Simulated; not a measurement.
# Sr on the Sc site in Sc₂Si₂O₇: how the atoms around it move

Sr on the Sc site in Sc₂Si₂O₇, a crystal with space group C2/m: neutral, in a supercell of 88 atoms whose total spin moment was set to 1 μB. The atoms were relaxed with PBEsol.

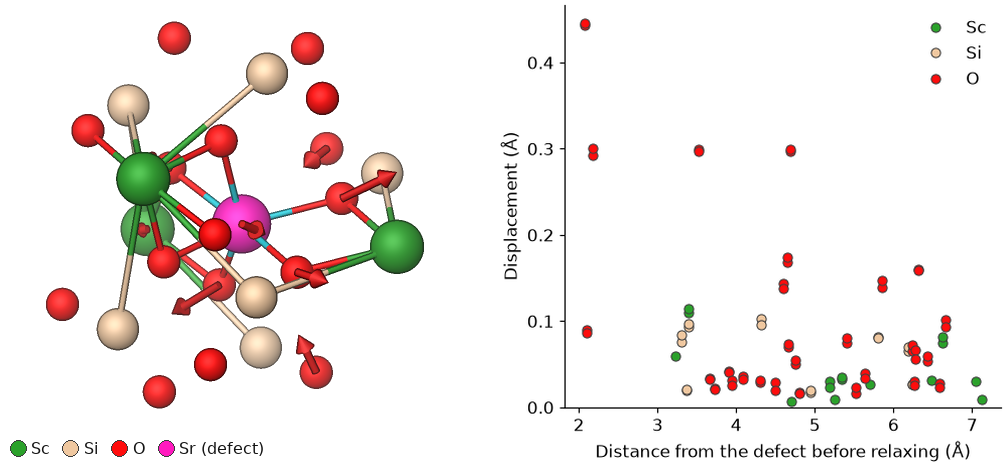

Left: the surroundings of the defect before relaxing, with arrows 3 times as long as the displacements. Right: how far each other atom moves.

The nearest neighbours of the Sr atom are six O. Their distance from it grows from 2.11 to 2.41 Å on average. Sr itself leaves the site's centre by 0.27 Å. The largest displacement of another atom is 0.45 Å; beyond 4.7 Å, half the shortest distance between a defect and its periodic image, no atom moves by more than 0.16 Å.

Run time: 3.4 min on 4 threads of Arm Neoverse V2, shared host (relaxation of atoms, PBEsol, spin-polarised, SrSc15Si16O56, 88 atoms, k-mesh 1×1×1, cutoff 420 eV).
